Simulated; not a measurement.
LiHf₃₂N₁₆ (charge +1): single-point calculation (part 1 of 2)

LiHf₃₂N₁₆ (defect cell, 49 atoms in the cell, total charge +1), computed with DFT PBE, scalar-relativistic, plane waves, PAW, spin-polarised.

The structure derives from a Materials Project entry.

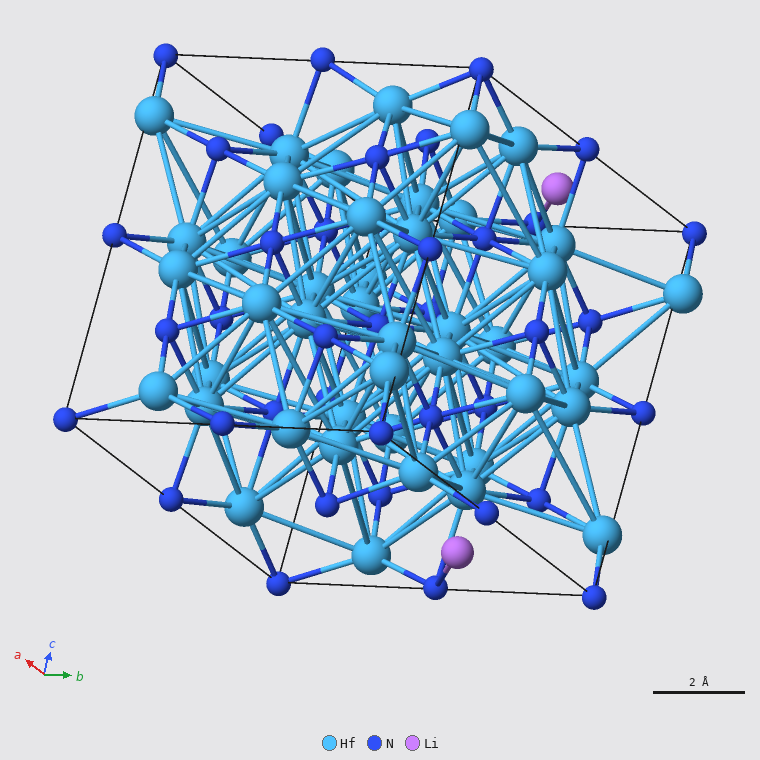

Fig. 1: The structure as given in the input (ball-and-stick view of the cell of the calculation, seen at an oblique angle). An atom can appear more than once, as a periodic image.

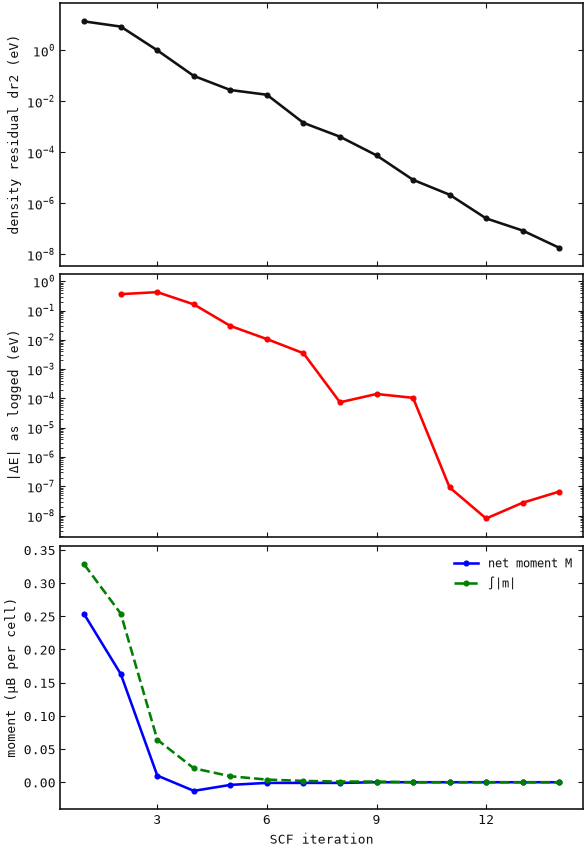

Fig. 2: Convergence of the self-consistent field: density residual dr2, size of the energy change and magnetic moment against the SCF iteration. The residual falls at every step. The net moment goes from 0.3 to 0.0 μB per cell, and ∫|m| falls to zero.

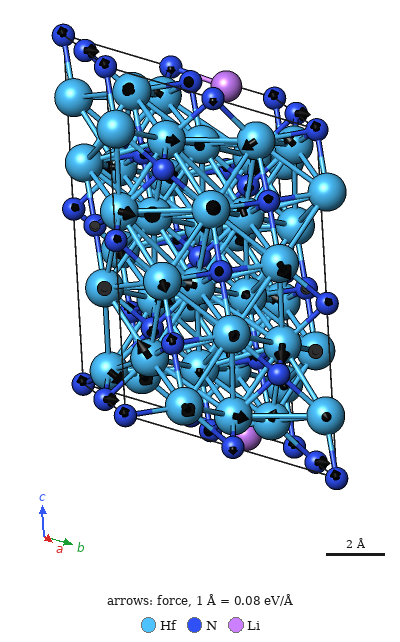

Fig. 3: Forces on the atoms as black arrows (ball-and-stick view of the cell of the calculation, seen slightly off an axis); the smallest are left out. The largest act on Hf9 (0.11 eV/Å); Hf5, Hf6 (0.07 eV/Å); Hf20, Hf23 (0.07 eV/Å); Hf1, Hf12, Hf17, Hf28 (0.06 eV/Å), among others. Atoms are counted from 1 in the order of the input and aren't labelled in the picture. The geometry is not a stationary point of this energy.

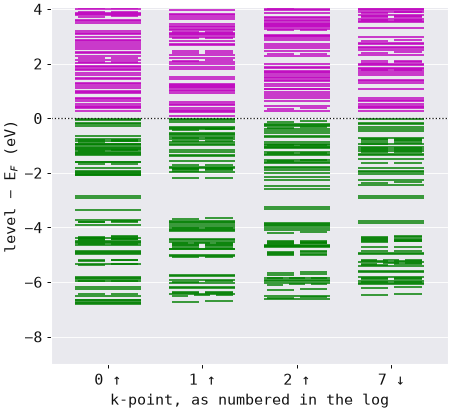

Fig. 4: Kohn–Sham levels near the Fermi level (dotted) at the few k-points that the log prints; levels within 0.02 eV of each other stand side by side. The system is metallic on the full mesh.

The input and output of the run follow.

### The input
```yaml
crystal:
  lattice:
    - [5.313124, 5.313124, -3.242098]
    - [-5.313124, 5.313124, 3.242098]
    - [5.313124, -5.313124, 9.726295]
  atoms:
    - { symbol: Hf, position: [0.2956789361, 0.0704839964, 0.076103795], spin: 0.2 }
    - { symbol: Hf, position: [0.2960459821, 0.3153571812, 0.3267240841] }
    - { symbol: Hf, position: [0.8021155547, 0.5582980741, 0.0806388241] }
    - { symbol: Hf, position: [0.294335821, 0.5656379042, 0.5777297223] }
    - { symbol: Hf, position: [0.2933646727, 0.817736967, 0.8256812217], spin: 0.2 }
    - { symbol: Hf, position: [0.8015923009, 0.8134397507, 0.3312815915] }
    - { symbol: Hf, position: [0.7968055942, 0.0666528575, 0.5778511879] }
    - { symbol: Hf, position: [0.7971792264, 0.312359714, 0.828132969] }
    - { symbol: Hf, position: [0.2084452043, 0.6805800352, 0.1843396559], spin: 0.2 }
    - { symbol: Hf, position: [0.2066452262, 0.9356169517, 0.4229786333] }
    - { symbol: Hf, position: [0.2055290203, 0.1865477684, 0.6727831726] }
    - { symbol: Hf, position: [0.705158928, 0.1897093142, 0.1723430669] }
    - { symbol: Hf, position: [0.7039059307, 0.4338097441, 0.4221310505] }
    - { symbol: Hf, position: [0.207104373, 0.4194282901, 0.9204537852], spin: 0.2 }
    - { symbol: Hf, position: [0.6984929941, 0.6886738353, 0.6682890825] }
    - { symbol: Hf, position: [0.6995302646, 0.9442313144, 0.9181878046] }
    - { symbol: Hf, position: [0.0145980631, 0.2829372143, 0.0778771174] }
    - { symbol: Hf, position: [0.0131755766, 0.5297539879, 0.3290059351] }
    - { symbol: Hf, position: [0.5466683595, 0.7892252381, 0.0851637266], spin: 0.2 }
    - { symbol: Hf, position: [0.0115567841, 0.7813936817, 0.5771686905] }
    - { symbol: Hf, position: [0.0113945062, 0.0303043292, 0.8265391658] }
    - { symbol: Hf, position: [0.5124963719, 0.0294081675, 0.3260669969] }
    - { symbol: Hf, position: [0.5147913537, 0.2833663272, 0.5780672473] }
    - { symbol: Hf, position: [0.514825094, 0.5349286772, 0.8288378211] }
    - { symbol: Hf, position: [-0.0129194434, 0.9670448381, 0.1711718387] }
    - { symbol: Hf, position: [-0.0130993327, 0.2177030787, 0.4219547342] }
    - { symbol: Hf, position: [0.4900085799, 0.4704435218, 0.1727314917] }
    - { symbol: Hf, position: [-0.0129776727, 0.4708263004, 0.6733310671] }
    - { symbol: Hf, position: [-0.0542244854, 0.7149430842, 0.9107825328], spin: 0.2 }
    - { symbol: Hf, position: [0.4907326372, 0.7202624633, 0.4242375009] }
    - { symbol: Hf, position: [0.4857734241, 0.9707192713, 0.6713464823] }
    - { symbol: Hf, position: [0.4897443043, 0.2194143337, 0.9218673531] }
    - { symbol: "N", position: [-0.0055517845, 0.0007999774, -0.0017515683] }
    - { symbol: "N", position: [0.000190869, 0.2472258512, 0.2492674732] }
    - { symbol: "N", position: [0.5083291898, 0.5011289834, 0.0017477195] }
    - { symbol: "N", position: [-0.0012863482, 0.4987151567, 0.5012639321] }
    - { symbol: "N", position: [-0.0067850654, 0.7495760374, 0.7478641435] }
    - { symbol: "N", position: [0.5087477215, 0.7509057056, 0.2523891358] }
    - { symbol: "N", position: [0.5019527948, 0.0026304524, 0.4994966104] }
    - { symbol: "N", position: [0.5015243852, 0.2538028502, 0.7501585954] }
    - { symbol: "N", position: [0.0088146278, 0.5071208077, -2.58698e-05] }
    - { symbol: "N", position: [0.0018773541, 0.7490362217, 0.252062903] }
    - { symbol: "N", position: [0.0022374278, 0.0015839726, 0.5011778253] }
    - { symbol: "N", position: [0.5022804654, 0.0024355723, 0.0008550784] }
    - { symbol: "N", position: [0.5001046156, 0.2503919646, 0.2493811359] }
    - { symbol: "N", position: [-0.0003374682, 0.2496002995, 0.7492698456] }
    - { symbol: "N", position: [0.4975765149, 0.4987039947, 0.4987610826] }
    - { symbol: "N", position: [0.4960689354, 0.7526377234, 0.7484835952] }
    - { symbol: Li, position: [0.2312129145, 0.7255263297, 1.0043681211], spin: 0.2 }
magnetization:
  spin_polarized: true
total_charge: 1
basis:
  ecutwfc: 420
  fft_grid_basis: typed
kpoints:
  mp_grid: { grid: [2, 2, 2] }
hamiltonian:
  xc: pbe
  pseudopotentials: { kind: paw }
scf:
  occupations: { method: gaussian, width: 0.05 }
output:
  forces: true
  stress: false
  eigenvalues: true
  bader: true
  write_density: true
  volumetric_format: npy
  populations: true
```

Command:
```bash
dft run input.yaml --threads 8 --pin off --max-ram 16384MiB --backend cpu --events-out ev --progress --plain --runs-dir out
```

### Output
```
Engine: dft, x86_64-unknown-linux-gnu
Pseudopotentials: kind: paw
Pseudopotential: Hf, paw, valence charge 26, recommended cutoff 420 eV (normal), Hf.paw
Pseudopotential: N, paw, valence charge 5, recommended cutoff 420 eV (normal), N.paw
Pseudopotential: Li, paw, valence charge 3, recommended cutoff 420 eV (normal), Li.paw
Functional definition: PBE
  parameter kappa = 0.804
  parameter beta = 0.06672455060314922
  exchange = pbe_x(kappa = kappa, mu = beta*pi^2/3)
  correlation = pbe_c(beta = beta)
Crystal: 49 atoms, lattice volume = 732.177 Å³
Basis set: ecut = 420 eV, 14327 PW (Γ), exchange–correlation on 120×120×180 points (8 copies of the dense FFT grid, shifted against one another)
Bands: 550, of which v1, the nominal top of the filled ones, is band 457 counted from 1 (456 counted from 0)
Symmetry: 1 space group operations
Space group: P1 (ITA 1), of the structure as read, at distance tolerance 9.0e-5 Å
Magnetic group: BNS 1.1 (UNI 1), of the structure as read, at distance tolerance 9.0e-5 Å
k-points: 8
Non-local potential: Hf, projectors of the file, l = 0: 3, l = 1: 2, l = 2: 2, l = 3: 3
Non-local potential: N, projectors of the file, l = 0: 2, l = 1: 2, l = 2: 1
Non-local potential: Li, projectors of the file, l = 0: 3, l = 1: 2, l = 2: 1
PAW form: soft (Blöchl's): semilocal exchange-correlation on the pseudo side does not see the compensation charge
PAW one-centre angular grid: Hf, 590 points (default); XC on 64 Gauss nodes
PAW one-centre angular grid: N, 110 points (default); XC on 64 Gauss nodes
PAW one-centre angular grid: Li, 110 points (default); XC on 64 Gauss nodes
Initial density: superposition of atomic densities (chi_scale 0.1, normalization cell, long waves kept (reshape's long-wave potential 0.05 eV rms))
Starting moments: Σ|m| = 1.4 μB on 7 of 49 sites
Initial wavefunctions: pseudopotential atomic-orbital guess
Functional: x = pbe(κ = 0.804, μ = 0.2195149727645171), c = pbe(β = 0.06672455060314922)
iter 1 solved again at ethr=1.49e-3 eV; its pass at ethr=3.10e-3 eV (dr2=1.36e1 eV) is discarded
SCF iter   1: F=—  HF=-509508.179603 eV  |F-HF|=—  |Δ(HF+E_count)|=         —  Δρ=2.07e-2 (↑2.06e-2 ↓2.07e-2)  dr2=1.36e1  dr2_m=2.42e-2  M=0.253 μB ∫|m|=0.328 μB  β_m=0.30  ethr=1.49e-3  ⟨swp⟩=2.0  Hψ=35732  notcnv=0
Mixer restart at iter 1: flushing history
preconditioner: auto → Kerker (q_TF=auto, 2.831 Å⁻¹)  [metal: Δε(μ)=0.002 eV  Ē_g=17.615 eV  σ=0.050 eV  W_gap=0.02  n_scr=288 (ndim 8)  ℏωp=40.0 eV  f_vac=0.000  D(μ)=26.62/eV (n_scr^D=204)]
spin=Collinear: Kerker preconditioning applied to the charge; magnetization (m = ρ↑ − ρ↓) channel mixes plain (no charge-response kernel on spin).
SCF iter   2: F=—  HF=-509507.817360 eV  |F-HF|=—  |Δ(HF+E_count)|=   3.62e-1  Δρ=1.51e-2 (↑1.49e-2 ↓1.51e-2)  dr2=8.52e0  dr2_m=1.33e-2  M=0.163 μB ∫|m|=0.254 μB  β_m=0.65  ethr=1.49e-3  ⟨swp⟩=2.0  Hψ=9598  notcnv=0
SCF iter   3: F=—  HF=-509507.393754 eV  |F-HF|=—  |Δ(HF+E_count)|=   4.24e-1  Δρ=3.20e-3 (↑3.11e-3 ↓3.20e-3)  dr2=1.00e0  dr2_m=9.38e-5  M=0.010 μB ∫|m|=0.064 μB  β_m=0.66  ethr=9.33e-4  ⟨swp⟩=3.4  Hψ=15402  notcnv=0  defer=10
SCF iter   4: F=—  HF=-509507.231976 eV  |F-HF|=—  |Δ(HF+E_count)|=   1.62e-1  Δρ=1.68e-3 (↑1.68e-3 ↓1.68e-3)  dr2=9.90e-2  dr2_m=1.32e-4  M=-0.013 μB ∫|m|=0.021 μB  β_m=0.74  ethr=1.10e-4  ⟨swp⟩=2.0  Hψ=14668  notcnv=0  defer=1359
SCF iter   5: F=—  HF=-509507.261821 eV  |F-HF|=—  |Δ(HF+E_count)|=   2.98e-2  Δρ=7.95e-4 (↑7.86e-4 ↓7.95e-4)  dr2=2.78e-2  dr2_m=6.35e-6  M=-0.004 μB ∫|m|=0.009 μB  β_m=0.66  ethr=1.08e-5  ⟨swp⟩=2.0  Hψ=15606  notcnv=0  defer=1359
SCF iter   6: F=—  HF=-509507.251185 eV  |F-HF|=—  |Δ(HF+E_count)|=   1.06e-2  Δρ=4.39e-4 (↑4.39e-4 ↓4.33e-4)  dr2=1.81e-2  dr2_m=5.42e-7  M=-0.001 μB ∫|m|=0.004 μB  β_m=0.83  ethr=3.04e-6  ⟨swp⟩=2.0  Hψ=16116  notcnv=0  defer=1359
SCF iter   7: F=—  HF=-509507.247694 eV  |F-HF|=—  |Δ(HF+E_count)|=   3.49e-3  Δρ=1.33e-4 (↑1.33e-4 ↓1.33e-4)  dr2=1.43e-3  dr2_m=3.04e-7  M=-0.001 μB ∫|m|=0.002 μB  β_m=0.90  ethr=1.98e-6  ⟨swp⟩=2.0  Hψ=10188  notcnv=0  defer=1359
SCF iter   8: F=—  HF=-509507.247620 eV  |F-HF|=—  |Δ(HF+E_count)|=   7.39e-5  Δρ=7.90e-5 (↑7.90e-5 ↓7.87e-5)  dr2=4.10e-4  dr2_m=2.48e-8  M=-0.001 μB ∫|m|=0.001 μB  β_m=0.79  ethr=1.57e-7  ⟨swp⟩=2.0  Hψ=15721  notcnv=0  defer=1359
SCF iter   9: F=—  HF=-509507.247478 eV  |F-HF|=—  |Δ(HF+E_count)|=   1.42e-4  Δρ=3.41e-5 (↑3.41e-5 ↓3.40e-5)  dr2=7.61e-5  dr2_m=1.40e-8  M=-0.000 μB ∫|m|=0.001 μB  β_m=0.76  ethr=4.49e-8  ⟨swp⟩=2.0  Hψ=15806  notcnv=0  defer=1359
SCF iter  10: F=—  HF=-509507.247373 eV  |F-HF|=—  |Δ(HF+E_count)|=   1.05e-4  Δρ=1.48e-5 (↑1.46e-5 ↓1.48e-5)  dr2=8.35e-6  dr2_m=2.98e-9  M=-0.000 μB ∫|m|=0.000 μB  β_m=0.81  ethr=8.33e-9  ⟨swp⟩=2.0  Hψ=15858  notcnv=0  defer=1359
SCF iter  11: F=—  HF=-509507.247373 eV  |F-HF|=—  |Δ(HF+E_count)|=   9.22e-8  Δρ=7.12e-6 (↑7.02e-6 ↓7.12e-6)  dr2=2.18e-6  dr2_m=5.05e-10  M=-0.000 μB ∫|m|=0.000 μB  β_m=0.87  ethr=9.14e-10  ⟨swp⟩=2.1  Hψ=16061  notcnv=0  defer=1359
SCF iter  12: F=—  HF=-509507.247373 eV  |F-HF|=—  |Δ(HF+E_count)|=   8.03e-9  Δρ=2.24e-6 (↑2.23e-6 ↓2.24e-6)  dr2=2.57e-7  dr2_m=6.30e-11  M=-0.000 μB ∫|m|=0.000 μB  β_m=0.90  ethr=2.39e-10  ⟨swp⟩=2.1  Hψ=14312  notcnv=0  defer=1359
SCF iter  13: F=—  HF=-509507.247373 eV  |F-HF|=—  |Δ(HF+E_count)|=   2.77e-8  Δρ=1.42e-6 (↑1.42e-6 ↓1.41e-6)  dr2=8.57e-8  dr2_m=1.24e-11  M=-0.000 μB ∫|m|=0.000 μB  β_m=0.71  ethr=1.09e-11  ⟨swp⟩=8.6  Hψ=47068  notcnv=0
SCF iter  14: F=-509507.247373 eV  HF=-509507.247373 eV  |F-HF|=1.23e-8  |Δ(HF+E_count)|=   6.64e-8  Δρ=5.80e-7 (↑5.80e-7 ↓5.67e-7)  dr2=1.81e-8  dr2_m=7.20e-12  M=-0.000 μB ∫|m|=0.000 μB  ethr=9.37e-12  ⟨swp⟩=5.0  Hψ=28820  notcnv=0
SCF 1 converged in 14 iterations: F = -509507.247373 eV  dr2 = 1.81e-8
  greatest PAW one-centre occupation: 1.000 electrons in one spin orbital (limit 2), on the Li atom at site 48 (counted from 0), in its partial waves of l = 0
WARN: the starting moments were not kept: the SCF closed with an absolute magnetisation of 2.4e-5 μB, where they sum to 1.4 μB in size (7 sites). That is at most 0.1 of that sum. Measured as dr2_m measures the in/out step, that magnetisation stands 7.8e-12 eV from none, at or under the dr2_threshold of 1.0e-7 eV: it is no larger than a step whose dr2_m would equal this threshold. The system may hold no moment; this SCF shows only that its start led to no more than that. To try another start: raise the starting moments (crystal.atoms[].spin, magnetization.per_species, magnetization.initial_magnetization, or on a non-collinear deck that types none of these the spinor_matrix: blocks that start its atoms; where the total moment is fixed, keep their sum and leave initial_magnetization as it is; typed ones take the place of any that the run laid by itself, positive ones on a crystal's lanthanoids without a Hubbard term where scf.initial_density.shell_occupations: [] is typed) or, if the notice of its spin-set hold's release reads "site moments contracting" or "site moments show no strong build", lengthen the hold (scf.mixing.spin_hold: { on: { confirm: 4 } }). Each may lead to a state that holds a moment. A second SCF, from the converged charge density, with the starting moments and any scf.initial_density.shell_occupations laid on it anew, would have followed, and was not run: the deck does not ask for one (magnetization.retry_lost_moments is false, the default). To let it run, set magnetization.retry_lost_moments: true and run the deck again, where that key's refused combinations let it; where memory then withholds it, that run's warning says so.
some or all of what a close reads of its open shells is tried by no SCF: some or all of their fillings by name were not asked, since the model of its bands would take too long in so large a cell. Whether a lower state lies along it is not known (a run that goes on reads the state that it goes on from)
SCF converged after 14 iterations
Magnetization: -0.0000 μB (457.0000 up, 457.0000 down)
Absolute magnetization: 0.0000 μB (∫|ρ↑−ρ↓|, with the PAW one-centre terms)
Spin contamination: 0.0000 ħ² per cell (⟨S²⟩ above its minimum at these occupations)
Per-site moments (μB) at R_I (Å): [(-1.855863416103832e-7, 0.9168880333515683), (-5.47582642364204e-8, 0.9136963786029753), (7.11070358538267e-8, 0.9130707220209333), (-1.5750064986908373e-7, 0.9144519047523603), (-2.4610681159330894e-7, 0.9177128885081697), (3.416414493395585e-8, 0.9091209563948807), (6.624742418602448e-8, 0.9130646585406453), (-8.283800252153236e-8, 0.9183604281594347), (-1.5768180134434702e-7, 0.9049390733058331), (4.9362971675454874e-8, 0.9157755334021069), (5.173327762348612e-8, 0.9163056191470486), (2.306205336367017e-8, 0.9164665002443666), (-1.154338716387447e-8, 0.914869166150899), (-8.959070914283927e-8, 0.9047396573904947), (6.412650747464934e-8, 0.9136390591048438), (4.5737232882009415e-8, 0.9126136343739831), (-3.963471547303474e-8, 0.9200934432873372), (-4.7863390000180876e-8, 0.9188120566709437), (-3.552088500962901e-7, 0.9293724313443813), (-1.693143461593547e-8, 0.9175379763187375), (8.493216944060513e-8, 0.9164967004275097), (1.6935344323447058e-8, 0.9168175023718255), (2.3141299574317195e-8, 0.9148283373017682), (1.6772825321718075e-7, 0.9180550287302697), (1.8727517374371847e-7, 0.9184474479161596), (-1.0851085858970914e-7, 0.9166784445887007), (1.0315074344044383e-7, 0.9160375168833489), (1.2650787178237351e-7, 0.9124465929905046), (-7.150102350271721e-7, 0.9200398913481314), (-5.842607893614471e-10, 0.9179683989388371), (-3.818837353407397e-8, 0.9155897241042004), (4.950381878943913e-8, 0.9182189017061075), (-1.4472017910130493e-7, 0.9169911042319334), (-7.964015980225092e-8, 0.9164665002443666), (-7.41803277185759e-8, 0.9130707220209333), (-3.514965905250632e-8, 0.9124465929905046), (-1.8491714748211412e-8, 0.9153400147304741), (-3.702468433193656e-8, 0.9091209563948807), (-5.938263213451007e-8, 0.9149870054157874), (-3.54557518123007e-8, 0.9162117048115093), (1.48753359257987e-7, 0.9304315995090645), (-8.788771920599828e-8, 0.9049390733058331), (6.398062392953537e-9, 0.9121810145505638), (1.1341257672140561e-7, 0.9126136343739831), (-3.601298772275673e-8, 0.9168880333515683), (-1.4523523032935262e-8, 0.9047396573904947), (4.133957386541189e-8, 0.9136390591048438), (-1.3818366607302813e-7, 0.9144519047523603), (-1.322104673239149e-6, 0.9213874136328079)]
Free energy (F): -509507.247373 eV
Harris-Foulkes:  -509507.247373 eV  (|F-HF|=1.23e-8)
Internal energy: -509507.221766 eV  (E = F + TS)
E sigma→0 (E₀):  -509507.234570 eV
Entropy (-TS):   -0.025606 eV (-0.523 meV/atom)
Fermi energy:    21.083962 eV
--- Per-component energies (eV) ---
  E_band       = 3208.323269
  E_kinetic    = 15715.635744
  E_local      = -159383.626917  (includes V_loc(G=0)·N_el)
  E_nonlocal   = -39116.457564
  E_hartree    = 75283.603679
  E_xc         = -10592.933620
  E_vxc        = -9784.145310  (∫ρ·V_xc dr)
  E_paw        = -223742.975485  (= ΣΔE_a)
  E_vpaw       = 45209.712012  (= ΣTr[D̂ρ^β])
  E_aug_tail   = 0.001529  (compensation charges beyond the density's cutoff)
  E_ewald      = -167670.469131
  E_smearing   = -0.025606  (= −TS)
  E_closure    = 0.000000  (closes the sum)
  E_deformation_potential = 29.264195  (in the stress; not in F)
  Σ components = -509507.247373   (vs F -509507.247373, Δ=0.00e0)
```

The run behind this (49 atoms in its input) took 3.1 min (wall time) on 8 threads of Intel Xeon Platinum 8488C (Sapphire Rapids), with a peak memory of 10 GiB. The host was shared, and the program was a development build.
